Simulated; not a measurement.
# Which axis? Three views of BaRh₂As₂

BaRh₂As₂, tetragonal, space group I4/mmm (No. 139), a = 4.015 Å and c = 12.803 Å. Cell and atoms were relaxed with PBEsol.

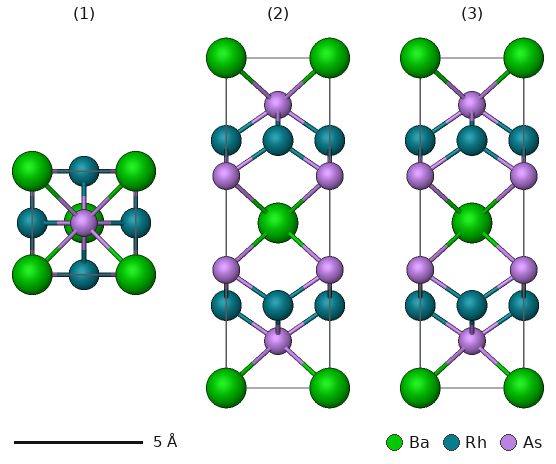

**Which panel looks down c?** Panel (1). Down c the outline of a tetragonal cell is a square, 4.01 Å on a side. The other two show rectangles of 4.01 by 12.80 Å.

Atoms that lie behind one another merge in such a view: the 27 balls drawn show at 17 places down a, 17 places down b and 9 places down c.

Run time: 21 s on 8 threads of Intel Xeon 6975P-C (Granite Rapids), shared host (cell relaxation, PBEsol, BaAs2Rh2, 5 atoms, k-mesh 10×10×10, cutoff 420 eV).
